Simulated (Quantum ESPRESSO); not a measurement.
# LaS (Fm-3m): converging a phonon run, part 3 of 3

Which settings are enough for the phonons of LaS (Fm-3m)?

Quantum ESPRESSO 7.5; DFT LDA, scalar-relativistic, plane waves, GBRV ultrasoft pseudopotentials.

So far. Step 5 (Linear response at Γ): The acoustic modes at Γ come out as far as 4.5 cm⁻¹ from zero, where they should vanish, a small numerical error. Step 6 (Modes with the sum rule): The rule moves no optical mode by more than 0.2 cm⁻¹. The relaxed cell has a = 5.769 Å (conventional setting).

### 13. Self-consistent run for the response, k mesh 6×6×6

The input, scf.in:

```
&CONTROL
  calculation = 'scf'
  prefix      = 'x'
  outdir      = './tmp'
  pseudo_dir  = './pseudo'
  tprnfor     = .true.
  tstress     = .true.
/
&SYSTEM
  ibrav       = 0
  nat         = 2
  ntyp        = 2
  ecutwfc     = 40.0
  ecutrho     = 240.0
  occupations = 'smearing'
  smearing    = 'mv'
  degauss     = 0.02
/
&ELECTRONS
  conv_thr         = 1.0d-12
  mixing_beta      = 0.7
  electron_maxstep = 100
/
ATOMIC_SPECIES
 La    138.9055  La.upf
 S      32.0600  S.upf
CELL_PARAMETERS angstrom
    -2.884408445    0.000000000    2.884408445
     0.000000000    2.884408445    2.884408445
    -2.884408445    2.884408445    0.000000000
ATOMIC_POSITIONS crystal
 La     0.000000000   0.000000000   0.000000000
 S      0.500000000   0.500000000   0.500000000
K_POINTS automatic
 6 6 6 0 0 0
```

Command:

```console
$ OMP_NUM_THREADS=1 mpirun -n 4 pw.x -nk 4 -in scf.in > scf.out
```

The log of the run:

```text
[banners, grids, parts of the stress and lines that vanish by symmetry left out]
[banner, memory and clock lines left out]
Program PWSCF v.7.5

[...]
kinetic-energy cutoff     =      40.0000  Ry
     charge density cutoff     =     240.0000  Ry
     scf convergence threshold =      1.0E-12
[...]
Exchange-correlation=  SLA  PZ   NOGX NOGC
                           (   1   1   0   0   0   0   0)
[...]
48 Sym. Ops., with inversion, found
[...]
number of k points=    16  Marzari-Vanderbilt smearing, width (Ry)=  0.0200
[...]
c_bands:  1 eigenvalues not converged
[...]
End of self-consistent calculation
[...]
the Fermi energy is    12.2768 ev
!    total energy              =    -126.63905148 Ry
[...]
convergence has been achieved in  30 iterations
[...]
atom    1 type  1   force =     0.00000000    0.00000000    0.00000000
     atom    2 type  2   force =     0.00000000    0.00000000    0.00000000
     Total force =     0.000000     Total SCF correction =     0.000000
[...]
total   stress  (Ry/bohr**3)                   (kbar)     P=       -1.08
[...]
XML data file, charge density, pseudopotentials, collected wavefunctions
```

It took 10 s on 4 MPI ranks of AMD EPYC 7B13 (Zen 3), shared host; 41 s of CPU time.

### 14. Linear response at Γ, k mesh 6×6×6

It starts from a fresh copy of the ground state of step 13.

The input, ph.in:

```
phonons
&INPUTPH
  prefix       = 'x'
  outdir       = './tmp'
  fildyn       = 's.dyn'
  tr2_ph       = 1.0d-18
  alpha_mix(1) = 0.4
  nmix_ph      = 8
/
0.000000000000 0.000000000000 0.000000000000
```

Command:

```console
$ OMP_NUM_THREADS=1 mpirun -n 4 ph.x -nk 4 -in ph.in > ph.out
```

The log of the run:

```text
[banners, grids, parts of the stress and lines that vanish by symmetry left out]
[banner, memory and clock lines left out]
Program PHONON v.7.5

[...]
Exchange-correlation= PZ
                           (   1   1   0   0   0   0   0)
[...]
kinetic-energy cut-off    =      40.0000  Ry
     charge density cut-off    =     240.0000  Ry
     convergence threshold     =      1.0E-18
[...]
Exchange-correlation= PZ
                           (   1   1   0   0   0   0   0)
[...]
q = (   0.0000000   0.0000000   0.0000000 )
     49 Sym.Ops. (with q -> -q+G )
     G cutoff =  361.2374  (  20179 G-vectors)     FFT grid: ( 40, 40, 40)
     G cutoff =  240.8250  (  11017 G-vectors)  smooth grid: ( 32, 32, 32)
     number of k points=    16  Marzari-Vanderbilt smearing, width (Ry)=  0.0200
[...]
Mode symmetry, O_h (m-3m)  point group:
[...]
Representation #   1 modes #   1   2   3
[...]
End of self-consistent calculation
     Convergence has been achieved
     Representation #   2 modes #   4   5   6
[...]
End of self-consistent calculation
     Convergence has been achieved
[...]
q = (    0.000000000   0.000000000   0.000000000 )
[...]
freq (    1) =      -0.137447 [THz] =      -4.584733 [cm-1]
     freq (    2) =      -0.137447 [THz] =      -4.584733 [cm-1]
     freq (    3) =      -0.137447 [THz] =      -4.584733 [cm-1]
     freq (    4) =       8.315028 [THz] =     277.359486 [cm-1]
     freq (    5) =       8.315028 [THz] =     277.359486 [cm-1]
     freq (    6) =       8.315028 [THz] =     277.359486 [cm-1]
[...]
Mode symmetry, O_h (m-3m)  point group:
     freq (   1-   3) =         -4.6  [cm-1]   --> T_1u G_15  G_4- I
     freq (   4-   6) =        277.4  [cm-1]   --> T_1u G_15  G_4- I
```

It took 35 s on 4 MPI ranks; 2.3 min of CPU time.

### 15. Self-consistent run for the response, k mesh 8×8×8

scf.in, as its differences from that of step 13:

```diff
@@ -34,2 +34,2 @@
 K_POINTS automatic
- 6 6 6 0 0 0
+ 8 8 8 0 0 0
```

Command:

```console
$ OMP_NUM_THREADS=1 mpirun -n 4 pw.x -nk 4 -in scf.in > scf.out
```

The log of the run:

```text
[banners, grids, parts of the stress and lines that vanish by symmetry left out]
[banner, memory and clock lines left out]
Program PWSCF v.7.5

[...]
kinetic-energy cutoff     =      40.0000  Ry
     charge density cutoff     =     240.0000  Ry
     scf convergence threshold =      1.0E-12
[...]
Exchange-correlation=  SLA  PZ   NOGX NOGC
                           (   1   1   0   0   0   0   0)
[...]
48 Sym. Ops., with inversion, found
[...]
number of k points=    29  Marzari-Vanderbilt smearing, width (Ry)=  0.0200
[...]
c_bands:  1 eigenvalues not converged
     c_bands:  2 eigenvalues not converged
[...]
c_bands:  1 eigenvalues not converged
[...]
End of self-consistent calculation
[...]
the Fermi energy is    12.1665 ev
!    total energy              =    -126.63664582 Ry
[...]
convergence has been achieved in  24 iterations
[...]
atom    1 type  1   force =    -0.00000000   -0.00000000   -0.00000000
     atom    2 type  2   force =    -0.00000000   -0.00000000    0.00000000
     Total force =     0.000000     Total SCF correction =     0.000000
[...]
total   stress  (Ry/bohr**3)                   (kbar)     P=        0.31
[...]
XML data file, charge density, pseudopotentials, collected wavefunctions
```

Wall time 12 s (4 MPI ranks).

### 16. Linear response at Γ, k mesh 8×8×8

It starts from a fresh copy of the ground state of step 15.

ph.in is that of step 14.

Command:

```console
$ OMP_NUM_THREADS=1 mpirun -n 4 ph.x -nk 4 -in ph.in > ph.out
```

The log of the run:

```text
[banners, grids, parts of the stress and lines that vanish by symmetry left out]
[banner, memory and clock lines left out]
Program PHONON v.7.5

[...]
Exchange-correlation= PZ
                           (   1   1   0   0   0   0   0)
[...]
kinetic-energy cut-off    =      40.0000  Ry
     charge density cut-off    =     240.0000  Ry
     convergence threshold     =      1.0E-18
[...]
Exchange-correlation= PZ
                           (   1   1   0   0   0   0   0)
[...]
q = (   0.0000000   0.0000000   0.0000000 )
     49 Sym.Ops. (with q -> -q+G )
     G cutoff =  361.2374  (  20179 G-vectors)     FFT grid: ( 40, 40, 40)
     G cutoff =  240.8250  (  11017 G-vectors)  smooth grid: ( 32, 32, 32)
     number of k points=    29  Marzari-Vanderbilt smearing, width (Ry)=  0.0200
[...]
Mode symmetry, O_h (m-3m)  point group:
[...]
Representation #   1 modes #   1   2   3
[...]
End of self-consistent calculation
     Convergence has been achieved
     Representation #   2 modes #   4   5   6
[...]
End of self-consistent calculation
     Convergence has been achieved
[...]
q = (    0.000000000   0.000000000   0.000000000 )
[...]
freq (    1) =      -0.137538 [THz] =      -4.587782 [cm-1]
     freq (    2) =      -0.137538 [THz] =      -4.587782 [cm-1]
     freq (    3) =      -0.137538 [THz] =      -4.587782 [cm-1]
     freq (    4) =       8.287860 [THz] =     276.453261 [cm-1]
     freq (    5) =       8.287860 [THz] =     276.453261 [cm-1]
     freq (    6) =       8.287860 [THz] =     276.453261 [cm-1]
[...]
Mode symmetry, O_h (m-3m)  point group:
     freq (   1-   3) =         -4.6  [cm-1]   --> T_1u G_15  G_4- I
     freq (   4-   6) =        276.5  [cm-1]   --> T_1u G_15  G_4- I
```

Run time: 47 s. Hardware: 4 MPI ranks.

### 17. Linear response at Γ, k mesh 12×12×12

It starts from a fresh copy of the ground state of step 4.

ph.in is that of step 16.

The log of the run:

```text
[banners, grids, parts of the stress and lines that vanish by symmetry left out]
[banner, memory and clock lines left out]
Program PHONON v.7.5

[...]
Exchange-correlation= PZ
                           (   1   1   0   0   0   0   0)
[...]
kinetic-energy cut-off    =      40.0000  Ry
     charge density cut-off    =     240.0000  Ry
     convergence threshold     =      1.0E-18
[...]
Exchange-correlation= PZ
                           (   1   1   0   0   0   0   0)
[...]
q = (   0.0000000   0.0000000   0.0000000 )
     49 Sym.Ops. (with q -> -q+G )
     G cutoff =  361.2374  (  20179 G-vectors)     FFT grid: ( 40, 40, 40)
     G cutoff =  240.8250  (  11017 G-vectors)  smooth grid: ( 32, 32, 32)
     number of k points=    72  Marzari-Vanderbilt smearing, width (Ry)=  0.0200
[...]
Mode symmetry, O_h (m-3m)  point group:
[...]
Representation #   1 modes #   1   2   3
[...]
End of self-consistent calculation
     Convergence has been achieved
     Representation #   2 modes #   4   5   6
[...]
End of self-consistent calculation
     Convergence has been achieved
[...]
q = (    0.000000000   0.000000000   0.000000000 )
[...]
freq (    1) =      -0.136143 [THz] =      -4.541249 [cm-1]
     freq (    2) =      -0.136143 [THz] =      -4.541249 [cm-1]
     freq (    3) =      -0.136143 [THz] =      -4.541249 [cm-1]
     freq (    4) =       8.268046 [THz] =     275.792328 [cm-1]
     freq (    5) =       8.268046 [THz] =     275.792328 [cm-1]
     freq (    6) =       8.268046 [THz] =     275.792328 [cm-1]
[...]
Mode symmetry, O_h (m-3m)  point group:
     freq (   1-   3) =         -4.5  [cm-1]   --> T_1u G_15  G_4- I
     freq (   4-   6) =        275.8  [cm-1]   --> T_1u G_15  G_4- I
```

Elapsed: 83 s, on 4 MPI ranks; 5.5 min of CPU time.

The highest optical mode lies at 275.8 cm⁻¹, -0.7 from the run before.

### 18. Self-consistent run for the response, k mesh 16×16×16

scf.in, as its differences from that of step 15:

```diff
@@ -34,2 +34,2 @@
 K_POINTS automatic
- 8 8 8 0 0 0
+ 16 16 16 0 0 0
```

Command:

```console
$ OMP_NUM_THREADS=1 mpirun -n 4 pw.x -nk 4 -in scf.in > scf.out
```

The log of the run:

```text
[banners, grids, parts of the stress and lines that vanish by symmetry left out]
[banner, memory and clock lines left out]
Program PWSCF v.7.5

[...]
kinetic-energy cutoff     =      40.0000  Ry
     charge density cutoff     =     240.0000  Ry
     scf convergence threshold =      1.0E-12
[...]
Exchange-correlation=  SLA  PZ   NOGX NOGC
                           (   1   1   0   0   0   0   0)
[...]
48 Sym. Ops., with inversion, found
[...]
number of k points=   145  Marzari-Vanderbilt smearing, width (Ry)=  0.0200
[...]
c_bands:  1 eigenvalues not converged
     c_bands:  1 eigenvalues not converged
     c_bands:  1 eigenvalues not converged
     c_bands:  2 eigenvalues not converged
[...]
c_bands:  1 eigenvalues not converged
     c_bands:  1 eigenvalues not converged
[...]
End of self-consistent calculation
[...]
the Fermi energy is    12.2002 ev
!    total energy              =    -126.63685711 Ry
[...]
convergence has been achieved in  20 iterations
[...]
atom    1 type  1   force =     0.00000000    0.00000000    0.00000000
     atom    2 type  2   force =    -0.00000000   -0.00000000   -0.00000000
     Total force =     0.000000     Total SCF correction =     0.000000
[...]
total   stress  (Ry/bohr**3)                   (kbar)     P=        0.15
[...]
XML data file, charge density, pseudopotentials, collected wavefunctions
```

Wall time 26 s (4 MPI ranks).

### 19. Linear response at Γ, k mesh 16×16×16

It starts from a fresh copy of the ground state of step 18.

ph.in is that of step 17.

Command:

```console
$ OMP_NUM_THREADS=1 mpirun -n 4 ph.x -nk 4 -in ph.in > ph.out
```

The log of the run:

```text
[banners, grids, parts of the stress and lines that vanish by symmetry left out]
[banner, memory and clock lines left out]
Program PHONON v.7.5

[...]
Exchange-correlation= PZ
                           (   1   1   0   0   0   0   0)
[...]
kinetic-energy cut-off    =      40.0000  Ry
     charge density cut-off    =     240.0000  Ry
     convergence threshold     =      1.0E-18
[...]
Exchange-correlation= PZ
                           (   1   1   0   0   0   0   0)
[...]
q = (   0.0000000   0.0000000   0.0000000 )
     49 Sym.Ops. (with q -> -q+G )
     G cutoff =  361.2374  (  20179 G-vectors)     FFT grid: ( 40, 40, 40)
     G cutoff =  240.8250  (  11017 G-vectors)  smooth grid: ( 32, 32, 32)
     number of k points=   145  Marzari-Vanderbilt smearing, width (Ry)=  0.0200
[...]
Mode symmetry, O_h (m-3m)  point group:
[...]
Representation #   1 modes #   1   2   3
[...]
End of self-consistent calculation
     Convergence has been achieved
     Representation #   2 modes #   4   5   6
[...]
End of self-consistent calculation
     Convergence has been achieved
[...]
q = (    0.000000000   0.000000000   0.000000000 )
[...]
freq (    1) =      -0.137149 [THz] =      -4.574796 [cm-1]
     freq (    2) =      -0.137149 [THz] =      -4.574796 [cm-1]
     freq (    3) =      -0.137149 [THz] =      -4.574796 [cm-1]
     freq (    4) =       8.263976 [THz] =     275.656577 [cm-1]
     freq (    5) =       8.263976 [THz] =     275.656577 [cm-1]
     freq (    6) =       8.263976 [THz] =     275.656577 [cm-1]
[...]
Mode symmetry, O_h (m-3m)  point group:
     freq (   1-   3) =         -4.6  [cm-1]   --> T_1u G_15  G_4- I
     freq (   4-   6) =        275.7  [cm-1]   --> T_1u G_15  G_4- I
```

Elapsed: 2.4 min, on 4 MPI ranks; 9.6 min of CPU time.

The highest optical mode lies at 275.7 cm⁻¹, -0.1 from the run before.

### 20. The series together: k divisions

No sum rule. Series, by row:

| k divisions (longest) | mode 1 (cm⁻¹) | mode 2 (cm⁻¹) | mode 3 (cm⁻¹) | mode 4 (cm⁻¹) | mode 5 (cm⁻¹) | mode 6 (cm⁻¹) | pressure (GPa) | CPU time (s) |
| --- | --- | --- | --- | --- | --- | --- | --- | --- |
| 2 | -4.99 | -4.99 | -4.99 | 292.8 | 292.8 | 292.8 | -0.48 | 83.4 |
| 3 | -4.53 | -4.53 | -4.53 | 294.1 | 294.1 | 294.1 | 0.92 | 126.5 |
| 4 | -4.63 | -4.63 | -4.63 | 273.4 | 273.4 | 273.4 | 0.09 | 135.1 |
| 6 | -4.58 | -4.58 | -4.58 | 277.4 | 277.4 | 277.4 | -0.11 | 180.2 |
| 8 | -4.59 | -4.59 | -4.59 | 276.4 | 276.4 | 276.4 | 0.03 | 235.4 |
| 12 | -4.54 | -4.54 | -4.54 | 275.8 | 275.8 | 275.8 | 0 | 394.4 |
| 16 | -4.57 | -4.57 | -4.57 | 275.7 | 275.7 | 275.7 | 0.01 | 679.4 |

Shifts of the modes along the series. Frequency less that of the tightest run, optical mode 1 against k divisions:

| k divisions | frequency less that of the tightest run, optical mode 1 (cm⁻¹) |
| --- | --- |
| 2.00 | 17.1 |
| 3.00 | 18.5 |
| 4.00 | -2.21 |
| 6.00 | 1.7 |
| 8.00 | 0.79 |
| 12.00 | 0.13 |
| 16.00 | 0 |

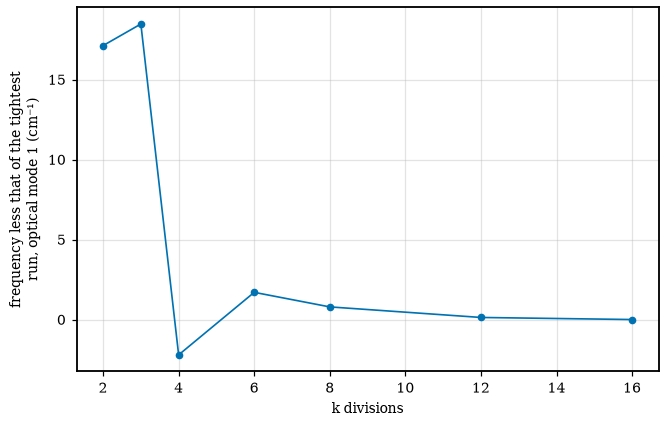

Frequency less that of the tightest run, optical mode 1, plotted against k divisions.

The optical modes lie up to 18.5 cm⁻¹ from the reference run of the series, and 0.13 cm⁻¹ in the run next to it. These are the frequencies of ph.x before the sum rule.

### 21. What came out

| Item | Value |
| --- | --- |
| space group after relaxation | Fm-3m |
| volume per atom | 24.0 Å³ |
| highest optical zone-centre mode (no LO-TO term) | 275.9 cm⁻¹ |
| imaginary optical modes at the zone centre (no q mesh in this session) | none |
| shift between the two tightest values of k divisions | 0.13 cm⁻¹ |

In words: The step to the tightest k divisions moves no mode (acoustic ones at Γ apart) by more than 0.15 cm⁻¹, and from k divisions 8 on these modes hold within 1 cm⁻¹ of the tightest run. Over the series in k divisions the highest listed mode runs from 273.4 to 294.1 cm⁻¹ and the CPU time spans a factor of 8.1. At the LDA level the optical modes of LaS (Fm-3m) at the zone centre lie at 276 cm⁻¹. These are harmonic frequencies at zero temperature: anharmonic shifts and linewidths and thermal expansion are left out. Spin-orbit coupling is left out, which can matter for the heavy elements here. In a metal the frequencies hang on the k mesh and the smearing, most of all near Kohn anomalies. The runs are without spin polarisation, although the cell has an odd electron count or an open d or f shell, so a magnetic state was not tested.

[Host names and launcher messages were left out of these logs when they were recorded.]

[Logs are printed without paths, hosts, clocks, repeated set-up lines and the standing remarks that a program may print on its own settings, such as how far it seeks lower states.]

[Hosts, paths, dates, database ids (printed as entryN), source tags and the programs' standing remarks are cut or masked in the printed files.]
